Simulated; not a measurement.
# Decaying states in the gap of K2S, part 2 of 3

How good a tunnel barrier is K2S, and along which direction does it leak most?

PBE DFT, plane waves, PAW files (the session's first sound run).

So far, gap on path (eV): step 2 (the bulk crystal and its band edges) 2.05; step 5 (band edges under strain, strain -0.04) 2.49.

## (6) Complex bands under strain, strain -0.04

This step: PBE DFT, plane waves, PAW files; complex bands by layer matching along the plane's normal.

The complex bands of the strained cell.

input.yaml reads:

```yaml
crystal:
  lattice:
    - [5.0905956851, 0.0, 0.0]
    - [2.5452978425, 4.4085851837, 0.0]
    - [0.0, 0.0, 7.293883]
  atoms:
    - { symbol: K, position: [0.6666666667, 0.6666666667, 0.75] }
    - { symbol: K, position: [0.0, 0.0, 0.0] }
    - { symbol: K, position: [0.0, 0.0, 0.5] }
    - { symbol: K, position: [0.3333333333, 0.3333333333, 0.25] }
    - { symbol: S, position: [0.3333333333, 0.3333333333, 0.75] }
    - { symbol: S, position: [0.6666666667, 0.6666666667, 0.25] }
kpoints:
  mp_grid: { grid: [5, 5, 3] }
scf:
  occupations: { method: fixed }
hamiltonian:
  xc: pbe
output:
  eigenvalues: true
  transmission:
    leads: [[0, 0]]
    kpoints: [[0.0, 0.0], [0.5, 0.0]]
    e_range: [-1.0, 3.49]
    de: 0.09
```

Launch:

```
$ dft run input.yaml --threads 2 --pin off --max-ram 4096MiB --backend cpu --events-out ev --progress --plain --runs-dir out
```

Numbers of over 12 decimals in the logs are rounded to 6 here.

What it wrote:

```text
[...]
Crystal: 6 atoms, lattice volume = 163.692 Å³
Basis set: ecut = 420 eV, 3187 PW (Γ)
Bands: 30, of which v1, the nominal top of the filled ones, is band 24 counted from 1 (23 counted from 0)
Symmetry: 24 space group operations
[...]
k-points: 10 of 75
[...]
SCF iter   1: F=—  HF=-7961.070673 eV  |F-HF|=—  |Δ(HF+E_count)|=         —  Δρ=5.08e-4  dr2=6.28e-4  ethr=1.77e-3  ⟨swp⟩=4.7  Hψ=1092  notcnv=0  defer=36
[...]
SCF iter   6: F=-7961.067397 eV  HF=-7961.067397 eV  |F-HF|=4.33e-9  |Δ(HF+E_count)|=   4.23e-8  Δρ=1.70e-6  dr2=4.31e-9  ethr=2.08e-10  ⟨swp⟩=10.9  Hψ=1342  notcnv=0
SCF 1 converged in 6 iterations: F = -7961.067397 eV  dr2 = 4.31e-9
[...]
transmission: 12 of 24 steps passed
transmission: 24 of 24 steps passed
SCF converged after 6 iterations
Free energy (F): -7961.067397 eV
[...]
Internal energy: -7961.067397 eV  (E = F + TS)
E sigma→0 (E₀):  -7961.067397 eV
Fermi energy:    4.659925 eV
[...]
--- Band table (eV; the first three rows and the last of 10) ---
  k-point 0: bands = [... 20 lower, 3.7256, 4.1210, 4.1210, 4.6599, 7.1471, 8.6329, 9.2041, 9.2041, ... 2 higher]
  k-point 1: bands = [... 20 lower, 3.8121, 4.0080, 4.0080, 4.0886, 7.9367, 9.1897, 9.4491, 9.6016, ... 2 higher]
  k-point 2: bands = [... 20 lower, 3.7677, 3.8392, 4.1657, 4.4776, 7.9018, 8.7912, 9.4070, 9.4456, ... 2 higher]
  k-point 9: bands = [... 20 lower, 3.9408, 4.0572, 4.0852, 4.1765, 8.7899, 9.1491, 9.8183, 9.9647, ... 2 higher]
--- Transmission ---
  basis      : 199 plane waves across, 12 finite elements along
  points     : 2, as listed
[...]
crystal 0  : K4S2, at the sites [0, 0], period 7.2939 Å: whole cells are its period
[...]
channels       : 0.000000e0 a spin
[...]
slowest decay  : 0.2156 /Å at (0.0000, 0.0000)
```

The job ended after 3.8 min (2 threads of Arm Neoverse N1, shared host; peak memory 0.6 GiB; 89 s of CPU time).

Numbers from this step:

```yaml
level_to_which_the_leads_are_filled: 1.244 eV from the Fermi level
decay_constant_at_the_filling_level_zone_centre: 0.2156 Å⁻¹
decay_constant_at_the_filling_level_slowest_listed_point: 0.2156 Å⁻¹
```

K parallel (0, 0); values up to 1.5 1/Å, a degenerate pair printed once or twice; energies at which all values exceed this have no row. Im kz of the slowest decaying states against energy, zero at the highest filled level on the SCF mesh:

```csv
energy (eV),decay 1 (Å⁻¹),decay 2 (Å⁻¹),decay 3 (Å⁻¹),decay 4 (Å⁻¹)
-1.000,0.239,0.534,0.720,1.17
-0.460,0.213,0.587,0.684,1.15
-0.010,0.453,0.606,0.650,1.13
0.530,0.185,0.536,0.605,0.615
0.980,0.214,0.559,0.563,0.615
1.520,0.208,0.506,0.559,0.609
1.970,0.173,0.452,0.543,0.600
2.510,0.379,0.508,0.583,0.959
2.960,0.310,0.465,0.566,0.917
```

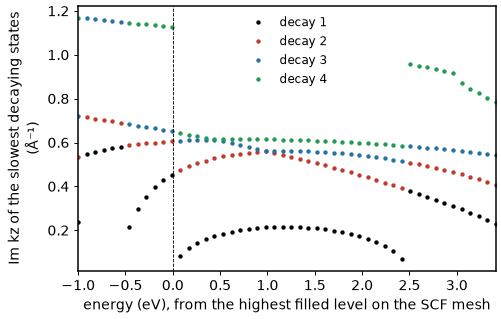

Im kz of the slowest decaying states, plotted against energy.

K parallel (0, 0). The Re kz of states that move upwards by energy, zero at the highest filled level on the SCF mesh:

```csv
energy (eV),channel 1 (Å⁻¹),channel 2 (Å⁻¹),channel 3 (Å⁻¹)
-1.000,0.380,-,-
-0.460,-0.246,-,-
-0.010,-0.0306,-,-
0.530,-,-,-
0.980,-,-,-
1.520,-,-,-
1.970,-,-,-
2.510,0.0415,-,-
2.960,0.209,-,-
```

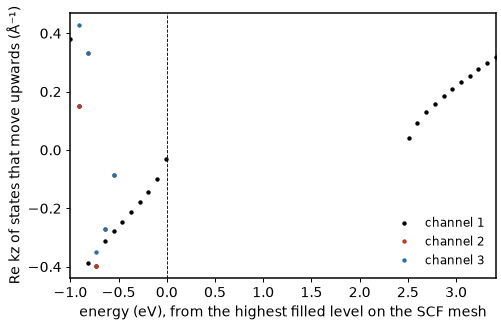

Re kz of states that move upwards, plotted against energy.

K parallel (0.5, 0); values up to 1.5 1/Å, a degenerate pair printed once or twice; energies at which all values exceed this have no row. Im kz of the slowest decaying states against energy, zero at the highest filled level on the SCF mesh:

```csv
energy (eV),decay 1 (Å⁻¹),decay 2 (Å⁻¹),decay 3 (Å⁻¹),decay 4 (Å⁻¹)
-1.000,0.378,0.909,1.03,1.07
-0.460,0.141,0.205,0.446,0.832
-0.010,0.365,0.483,0.734,0.938
0.530,0.444,0.497,0.853,0.856
0.980,0.471,0.493,0.794,0.842
1.520,0.474,0.478,0.727,0.814
1.970,0.445,0.469,0.676,0.782
2.510,0.390,0.445,0.619,0.735
2.960,0.317,0.412,0.572,0.688
```

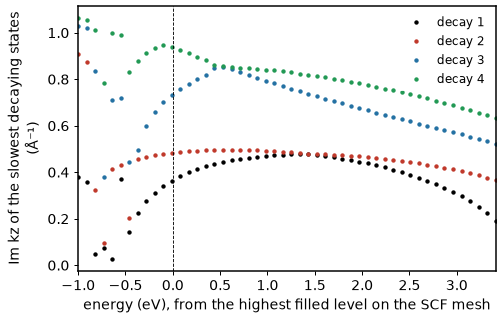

Im kz of the slowest decaying states, plotted against energy.

At the listed wavevectors the last open channel is at -0.01 eV and the next at +2.51 eV on the grid. At +1.25 eV, the grid energy nearest the filling level (the middle of the gap on the SCF mesh), the slowest state at the listed wavevectors decays with κ = 0.216 Å⁻¹, its amplitude falling by e over 4.6 Å; the first such run, plane (001), gave 0.202 Å⁻¹.

## (7) Band edges under strain, strain -0.02

This step: PBE DFT, plane waves, PAW files.

The edges again under strain -0.02, with the ions at fixed fractions.

Edit input.yaml of step 6 so:

```diff
@@ -2,4 +2,4 @@
   lattice:
-    - [5.0905956851, 0.0, 0.0]
-    - [2.5452978425, 4.4085851837, 0.0]
+    - [5.1966497618, 0.0, 0.0]
+    - [2.5983248809, 4.5004307083, 0.0]
     - [0.0, 0.0, 7.293883]
@@ -14,2 +14,3 @@
   mp_grid: { grid: [5, 5, 3] }
+  band_path: { path: [VBM, CBM], npoints: 30 }
 scf:
@@ -20,6 +21 @@
   eigenvalues: true
-  transmission:
-    leads: [[0, 0]]
-    kpoints: [[0.0, 0.0], [0.5, 0.0]]
-    e_range: [-1.0, 3.49]
-    de: 0.09
```

What it wrote:

```text
[...]
Crystal: 6 atoms, lattice volume = 170.583 Å³
Basis set: ecut = 420 eV, 3307 PW (Γ)
Bands: 30, of which v1, the nominal top of the filled ones, is band 24 counted from 1 (23 counted from 0)
Symmetry: 24 space group operations
[...]
k-points: 10 of 75
[...]
SCF iter   1: F=—  HF=-7961.171764 eV  |F-HF|=—  |Δ(HF+E_count)|=         —  Δρ=4.96e-4  dr2=5.31e-4  ethr=1.77e-3  ⟨swp⟩=4.7  Hψ=1090  notcnv=0  defer=35
[...]
SCF iter   6: F=-7961.168421 eV  HF=-7961.168421 eV  |F-HF|=1.00e-9  |Δ(HF+E_count)|=   1.11e-7  Δρ=2.73e-6  dr2=1.03e-8  ethr=2.08e-10  ⟨swp⟩=9.0  Hψ=1414  notcnv=0
SCF 1 converged in 6 iterations: F = -7961.168421 eV  dr2 = 1.03e-8
[...]
SCF converged after 6 iterations
Free energy (F): -7961.168421 eV
[...]
Internal energy: -7961.168421 eV  (E = F + TS)
E sigma→0 (E₀):  -7961.168421 eV
Fermi energy:    4.367234 eV
[...]
--- Band table (eV; the first three rows and the last of 10) ---
  k-point 0: bands = [... 20 lower, 3.4502, 3.8291, 3.8291, 4.3672, 6.6321, 8.3793, 8.8899, 8.8899, ... 2 higher]
  k-point 1: bands = [... 20 lower, 3.5326, 3.7202, 3.7202, 3.8063, 7.4013, 8.6449, 9.1743, 9.2690, ... 2 higher]
  k-point 2: bands = [... 20 lower, 3.4892, 3.5478, 3.8616, 4.2001, 7.3807, 8.4843, 8.9980, 9.0747, ... 2 higher]
  k-point 9: bands = [... 20 lower, 3.6102, 3.7919, 3.8067, 3.8675, 8.3575, 8.7409, 9.4433, 9.5753, ... 2 higher]
```

The job ended after 46 s (2 threads; peak memory 0.37 GiB; 22 s of CPU time).

This step gave:

```yaml
free_energy: -7961.1684 eV
fermi_energy: 4.367 eV
gap_on_the_k_mesh: 2.265 eV
gap_on_path: 2.265 eV, by band count; negative where bands overlap
direct_gap_on_path: 2.265 eV
```

Levels at VBM (eV): -1.23, -0.92, -0.92, -0.54, -0.54, 0.00, 2.26, 4.01, 4.52, 4.52, 4.91, 5.09.

The searched edges give 2.26 eV, as on the mesh.

Between step 5 and this run (strain -0.02) the value for the gap on path moves from 2.49 eV to 2.26 eV. That is -111 meV per 1 % of strain between these two points.

## (8) Complex bands under strain, strain -0.02

This step: PBE DFT, plane waves, PAW files; complex bands by layer matching along the plane's normal.

The complex bands of the strained cell.

Edit input.yaml of step 7 so:

```diff
@@ -14,3 +14,2 @@
   mp_grid: { grid: [5, 5, 3] }
-  band_path: { path: [VBM, CBM], npoints: 30 }
 scf:
@@ -21 +20,6 @@
   eigenvalues: true
+  transmission:
+    leads: [[0, 0]]
+    kpoints: [[0.0, 0.0], [0.5, 0.0]]
+    e_range: [-1.0, 3.26]
+    de: 0.09
```

What it wrote:

```text
[...]
Crystal: 6 atoms, lattice volume = 170.583 Å³
Basis set: ecut = 420 eV, 3307 PW (Γ)
Bands: 30, of which v1, the nominal top of the filled ones, is band 24 counted from 1 (23 counted from 0)
Symmetry: 24 space group operations
[...]
k-points: 10 of 75
[...]
SCF iter   1: F=—  HF=-7961.171764 eV  |F-HF|=—  |Δ(HF+E_count)|=         —  Δρ=4.96e-4  dr2=5.31e-4  ethr=1.77e-3  ⟨swp⟩=4.7  Hψ=1090  notcnv=0  defer=35
[...]
SCF iter   6: F=-7961.168421 eV  HF=-7961.168421 eV  |F-HF|=1.00e-9  |Δ(HF+E_count)|=   1.11e-7  Δρ=2.73e-6  dr2=1.03e-8  ethr=2.08e-10  ⟨swp⟩=9.0  Hψ=1414  notcnv=0
SCF 1 converged in 6 iterations: F = -7961.168421 eV  dr2 = 1.03e-8
[...]
transmission: 12 of 24 steps passed
transmission: 24 of 24 steps passed
SCF converged after 6 iterations
Free energy (F): -7961.168421 eV
[...]
Internal energy: -7961.168421 eV  (E = F + TS)
E sigma→0 (E₀):  -7961.168421 eV
Fermi energy:    4.367234 eV
[...]
--- Band table (eV; the first three rows and the last of 10) ---
  k-point 0: bands = [... 20 lower, 3.4502, 3.8291, 3.8291, 4.3672, 6.6321, 8.3793, 8.8899, 8.8899, ... 2 higher]
  k-point 1: bands = [... 20 lower, 3.5326, 3.7202, 3.7202, 3.8063, 7.4013, 8.6449, 9.1743, 9.2690, ... 2 higher]
  k-point 2: bands = [... 20 lower, 3.4892, 3.5478, 3.8616, 4.2001, 7.3807, 8.4843, 8.9980, 9.0747, ... 2 higher]
  k-point 9: bands = [... 20 lower, 3.6102, 3.7919, 3.8067, 3.8675, 8.3575, 8.7409, 9.4433, 9.5753, ... 2 higher]
--- Transmission ---
  basis      : 199 plane waves across, 12 finite elements along
  points     : 2, as listed
[...]
crystal 0  : K4S2, at the sites [0, 0], period 7.2939 Å: whole cells are its period
[...]
channels       : 0.000000e0 a spin
[...]
slowest decay  : 0.2092 /Å at (0.0000, 0.0000)
```

The job ended after 5.6 min (2 threads; peak memory 0.62 GiB).

Numbers from this step:

```
level to which the leads are filled                       : 1.132 eV from the Fermi level
decay constant at the filling level, zone centre          : 0.2092 Å⁻¹
decay constant at the filling level, slowest listed point : 0.2092 Å⁻¹
```

K parallel (0, 0); values up to 1.5 1/Å, a degenerate pair printed once or twice; energies at which all values exceed this have no row. Im kz of the slowest decaying states against energy, zero at the highest filled level on the SCF mesh:

```csv
energy (eV),decay 1 (Å⁻¹),decay 2 (Å⁻¹),decay 3 (Å⁻¹),decay 4 (Å⁻¹)
-1.000,0.274,0.513,0.711,1.15
-0.460,0.216,0.572,0.674,1.13
-0.010,0.457,0.593,0.639,1.11
0.530,0.184,0.539,0.593,0.602
0.980,0.209,0.550,0.562,0.603
1.520,0.195,0.493,0.561,0.597
1.970,0.140,0.440,0.544,0.587
2.510,0.371,0.508,0.569,0.910
2.960,0.308,0.465,0.551,0.811
```

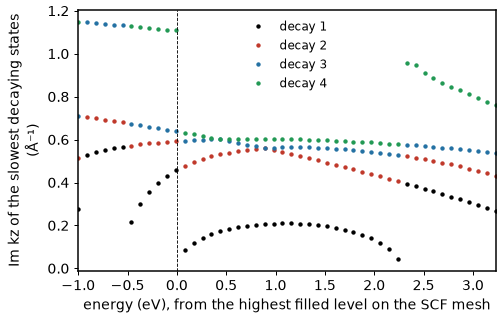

Im kz of the slowest decaying states, plotted against energy.

K parallel (0, 0). The Re kz of states that move upwards by energy, zero at the highest filled level on the SCF mesh:

```csv
energy (eV),channel 1 (Å⁻¹),channel 2 (Å⁻¹),channel 3 (Å⁻¹)
-1.00,0.364,-,-
-0.73,-0.409,-0.409,-0.356
-0.46,-0.249,-,-
-0.28,-0.180,-,-
-0.01,-0.0307,-,-
0.26,-,-,-
0.53,-,-,-
0.71,-,-,-
0.98,-,-,-
1.25,-,-,-
1.52,-,-,-
1.70,-,-,-
1.97,-,-,-
2.24,-,-,-
2.51,0.146,-,-
2.69,0.199,-,-
2.96,0.269,-,-
3.23,0.333,-,-
```

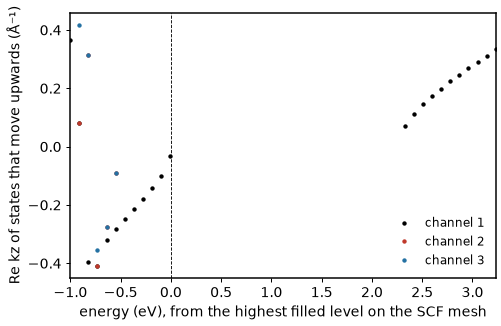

Re kz of states that move upwards against energy.

K parallel (0.5, 0); values up to 1.5 1/Å, a degenerate pair printed once or twice; energies at which all values exceed this have no row. Im kz of the slowest decaying states against energy, zero at the highest filled level on the SCF mesh:

```csv
energy (eV),decay 1 (Å⁻¹),decay 2 (Å⁻¹),decay 3 (Å⁻¹),decay 4 (Å⁻¹)
-1.0000,0.384,0.875,1.06,1.07
-0.7300,0.0874,0.157,0.387,0.736
-0.4600,0.0898,0.264,0.448,0.897
-0.2800,0.260,0.467,0.546,0.946
-0.0100,0.355,0.484,0.667,0.961
0.2600,0.407,0.493,0.719,0.911
0.5300,0.438,0.496,0.746,0.862
0.7100,0.452,0.496,0.756,0.831
0.9800,0.465,0.491,0.763,0.790
1.2500,0.471,0.483,0.753,0.764
1.5200,0.470,0.472,0.719,0.760
1.7900,0.453,0.467,0.687,0.752
1.9700,0.438,0.462,0.666,0.747
2.2400,0.411,0.451,0.636,0.740
2.5100,0.376,0.436,0.607,0.723
2.7800,0.331,0.417,0.578,0.696
2.9600,0.293,0.402,0.559,0.676
```

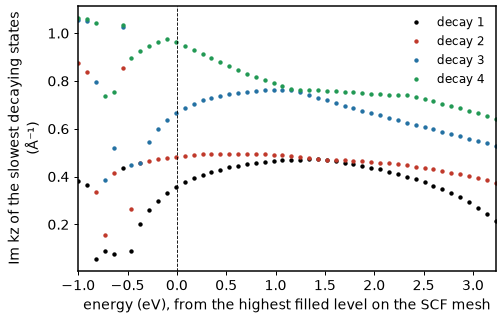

Im kz of the slowest decaying states, plotted against energy.

At the listed wavevectors the last open channel is at -0.01 eV and the next at +2.33 eV on the grid. At +1.16 eV, the grid energy nearest the filling level (the middle of the gap on the SCF mesh), the slowest state at the listed wavevectors decays with κ = 0.209 Å⁻¹, its amplitude falling by e over 4.8 Å; the first such run, plane (001), gave 0.202 Å⁻¹.

## (9) Band edges under strain, strain 0.02

This step: PBE DFT, plane waves, PAW files.

The edges again under strain +0.02, with the ions at fixed fractions.

Edit input.yaml of step 8 so:

```diff
@@ -2,4 +2,4 @@
   lattice:
-    - [5.1966497618, 0.0, 0.0]
-    - [2.5983248809, 4.5004307083, 0.0]
+    - [5.4087579154, 0.0, 0.0]
+    - [2.7043789577, 4.6841217577, 0.0]
     - [0.0, 0.0, 7.293883]
@@ -14,2 +14,3 @@
   mp_grid: { grid: [5, 5, 3] }
+  band_path: { path: [VBM, CBM], npoints: 30 }
 scf:
@@ -20,6 +21 @@
   eigenvalues: true
-  transmission:
-    leads: [[0, 0]]
-    kpoints: [[0.0, 0.0], [0.5, 0.0]]
-    e_range: [-1.0, 3.26]
-    de: 0.09
```

What it wrote:

```text
[...]
Crystal: 6 atoms, lattice volume = 184.793 Å³
Basis set: ecut = 420 eV, 3559 PW (Γ)
Bands: 30, of which v1, the nominal top of the filled ones, is band 24 counted from 1 (23 counted from 0)
Symmetry: 24 space group operations
[...]
k-points: 10 of 75
[...]
--- Band table (eV; the first three rows and the last of 10) ---
  k-point 0: bands = [... 20 lower, 2.9559, 3.3072, 3.3072, 3.8338, 5.6892, 7.8975, 8.2912, 8.3138, ... 2 higher]
  k-point 1: bands = [... 20 lower, 3.0314, 3.2053, 3.2053, 3.2928, 6.4326, 7.6554, 8.6419, 8.6455, ... 2 higher]
  k-point 2: bands = [... 20 lower, 2.9928, 3.0263, 3.3232, 3.6921, 6.4113, 7.8947, 8.1763, 8.4665, ... 2 higher]
  k-point 9: bands = [... 20 lower, 3.0272, 3.2478, 3.3147, 3.3803, 7.5313, 7.9690, 8.7476, 8.8377, ... 2 higher]
[key lines of the parts left out:]
SCF converged after 6 iterations
Free energy (F): -7961.170314 eV
Fermi energy:    3.833757 eV
```

It took 40 s on 2 threads; peak memory 0.38 GiB.

The searched edges give 1.86 eV, as on the mesh.

For the gap on path, step 5 gave 2.49 eV; this run, with strain 0.02, gives 1.86 eV. That is -105 meV per 1 % of strain between these two points.

## (10) Complex bands under strain, strain 0.02

This step: PBE DFT, plane waves, PAW files; complex bands by layer matching along the plane's normal.

The complex bands of the strained cell.

Edit input.yaml of step 9 so:

```diff
@@ -14,3 +14,2 @@
   mp_grid: { grid: [5, 5, 3] }
-  band_path: { path: [VBM, CBM], npoints: 30 }
 scf:
@@ -21 +20,6 @@
   eigenvalues: true
+  transmission:
+    leads: [[0, 0]]
+    kpoints: [[0.0, 0.0], [0.5, 0.0]]
+    e_range: [-1.0, 2.86]
+    de: 0.08
```

What it wrote:

```text
[...]
Crystal: 6 atoms, lattice volume = 184.793 Å³
Basis set: ecut = 420 eV, 3559 PW (Γ)
Bands: 30, of which v1, the nominal top of the filled ones, is band 24 counted from 1 (23 counted from 0)
Symmetry: 24 space group operations
[...]
k-points: 10 of 75
[...]
k-point 9: bands = [... 20 lower, 3.0272, 3.2478, 3.3147, 3.3803, 7.5313, 7.9690, 8.7476, 8.8377, ... 2 higher]
--- Transmission ---
  basis      : 223 plane waves across, 12 finite elements along
  points     : 2, as listed
[...]
crystal 0  : K4S2, at the sites [0, 0], period 7.2939 Å: whole cells are its period
[...]
channels       : 0.000000e0 a spin
[...]
slowest decay  : 0.1939 /Å at (0.0000, 0.0000)
[key lines of the parts left out:]
SCF converged after 6 iterations
Free energy (F): -7961.170314 eV
Fermi energy:    3.833757 eV
```

Run time: 5.4 min. Hardware: 2 threads; peak memory 0.67 GiB; 1.9 min of CPU time.

K parallel (0, 0); values up to 1.5 1/Å, a degenerate pair printed once or twice; energies at which all values exceed this have no row. Im kz of the slowest decaying states against energy, zero at the highest filled level on the SCF mesh:

```csv
energy (eV),decay 1 (Å⁻¹),decay 2 (Å⁻¹),decay 3 (Å⁻¹),decay 4 (Å⁻¹)
-1.0000,0.346,0.459,0.693,1.11
-0.7600,0.509,0.676,1.11,1.45
-0.5200,0.0674,0.536,0.658,1.10
-0.2800,0.360,0.553,0.639,1.09
-0.0400,0.454,0.565,0.619,1.08
0.2800,0.145,0.517,0.574,0.591
0.5200,0.178,0.544,0.569,0.577
0.7600,0.192,0.546,0.559,0.579
1.0000,0.193,0.522,0.567,0.578
1.2400,0.181,0.498,0.568,0.576
1.4800,0.154,0.472,0.566,0.572
1.7200,0.0997,0.447,0.559,0.567
1.9600,0.421,0.548,0.561,0.891
2.2800,0.387,0.529,0.550,0.840
2.5200,0.361,0.510,0.541,0.803
2.7600,0.333,0.488,0.530,0.764
```

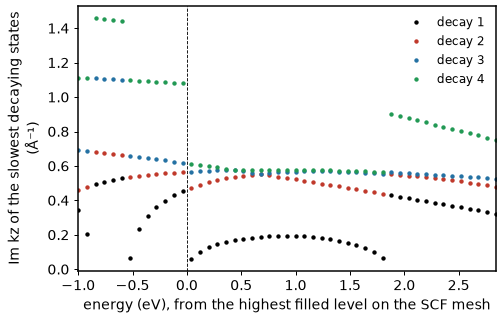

Im kz of the slowest decaying states against energy.

At the listed wavevectors the last open channel is at -0.04 eV and the next at +1.88 eV on the grid. At +0.92 eV, the grid energy nearest the filling level (the middle of the gap on the SCF mesh), the slowest state at the listed wavevectors decays with κ = 0.194 Å⁻¹, its amplitude falling by e over 5.2 Å; the first such run, plane (001), gave 0.202 Å⁻¹.

[end of part 2 of 3]

[Logs are printed without paths, hosts, clocks, repeated set-up lines and the standing remarks that a program may print on its own settings, such as how far it seeks lower states.]

[Hosts, paths, dates, database ids (printed as entryN), source tags and the programs' standing remarks are cut or masked in the printed files.]
